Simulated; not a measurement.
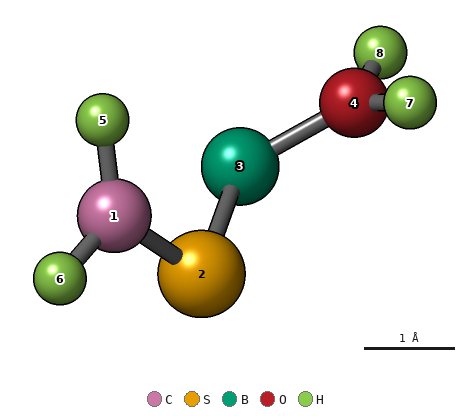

Figure 1. The input geometry (ball-and-stick view, seen at a tilt; atoms are numbered from 1 in the order of the input). Bond lengths as drawn: B–O 1.46 Å, B–S 1.83 Å, C–H 1.08 Å, C–S 1.63 Å and H–O 0.97 to 0.98 Å.

CH₄BOS (charge +1): single-point calculation

- system: CH₄BOS, charge +1
- method: RKS PBE0-D4/def2-TZVPP

The geometry comes from this level: PBE0-D4/def2-TZVP.

### The input
```yaml
crystal:
  periodic: [false, false, false]
  atoms:
    - {symbol: C, position_ang: [-1.248422, 1.294303, 0.977372]}
    - {symbol: S, position_ang: [-1.028106, -0.188129, 0.348025]}
    - {symbol: B, position_ang: [0.344110, -0.235929, -0.864984]}
    - {symbol: O, position_ang: [1.646738, -0.664752, -0.365116]}
    - {symbol: H, position_ang: [-0.508194, 2.082974, 0.945463]}
    - {symbol: H, position_ang: [-2.236619, 1.502288, 1.369780]}
    - {symbol: H, position_ang: [1.922917, -0.843830, 0.558012]}
    - {symbol: H, position_ang: [2.358040, -0.796864, -1.015846]}
basis:
  gaussian: {orbitals: def2-TZVPP}
total_charge: 1
hamiltonian: {xc: pbe0, dispersion: d4}
output: {orbitals: {seedname: orbitals}}
```

Hardware: 2 threads of Arm Neoverse V2, 23 GiB of memory available, shared host.

Command:
```bash
dft run in.yaml --threads 2 --pin off --events-out ev --progress --plain --max-ram 4352MiB
```

### The program's output
```
Functional definition: PBE0
  name "PBE0"
  cite "Adamo & Barone, J. Chem. Phys. 110, 6158 (1999) doi:10.1063/1.478522"
  cite "Perdew, Burke & Ernzerhof, Phys. Rev. Lett. 77, 3865 (1996) doi:10.1103/PhysRevLett.77.3865"
  parent pbe
  parameter a = 0.25
  parameter kappa = 0.804
  parameter beta = 0.06672455060314922
  exchange = (1 - a)*pbe_x(kappa = kappa, mu = beta*pi^2/3) + a*exact_x
  correlation = pbe_c(beta = beta)
1051 factors; their error is unknown
mean field evaluation 1: about -14626.6731 eV, gradient 8.9e1 eV
mean field evaluation 2: about -14580.7344 eV, gradient 1.5e2 eV
mean field evaluation 4: about -14639.1936 eV, gradient 3.7e1 eV
mean field evaluation 8: about -14643.6974 eV, gradient 3.0e-1 eV
mean field evaluation 16: about -14643.7105 eV, gradient 2.9e-4 eV
mean field -14643.71048459 eV, -538.1464344451 hartree, gradient 2.4e-5 eV, S^2 0.000000; 0 other end points of the search recorded, 0 dependent functions left out
reference -14643.71051441 eV, -538.1464355411 hartree; 19, 19 occupied and 172, 172 virtual orbitals, 1051 factors
Total energy: -14643.81799315 eV, -538.1503853118 hartree
```

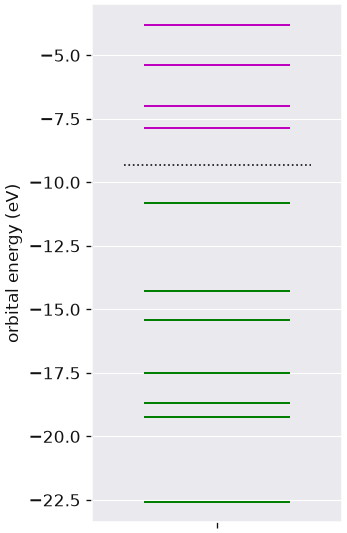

Figure 2. Orbital energies near the frontier; the dotted line parts filled from empty levels, and levels within 0.02 eV of each other stand side by side. Highest filled −10.80 eV, lowest empty −7.87 eV, 2.93 eV apart.

### Results in brief

```json
{"quantity": "outcome", "value": "converged"}
{"quantity": "total energy", "value": "−14643.8180 eV"}
{"quantity": "mean-field energy", "value": "−14643.7105 eV"}
{"quantity": "dispersion energy", "value": "−0.1075 eV"}
{"quantity": "SCF solution under orbital rotations", "value": "stable"}
{"quantity": "HOMO", "value": "−10.80 eV"}
{"quantity": "LUMO", "value": "−7.87 eV"}
{"quantity": "wall time", "value": "2.2 s (CPU time 4.2 s)"}
{"quantity": "peak memory", "value": "0.39 GiB"}
```
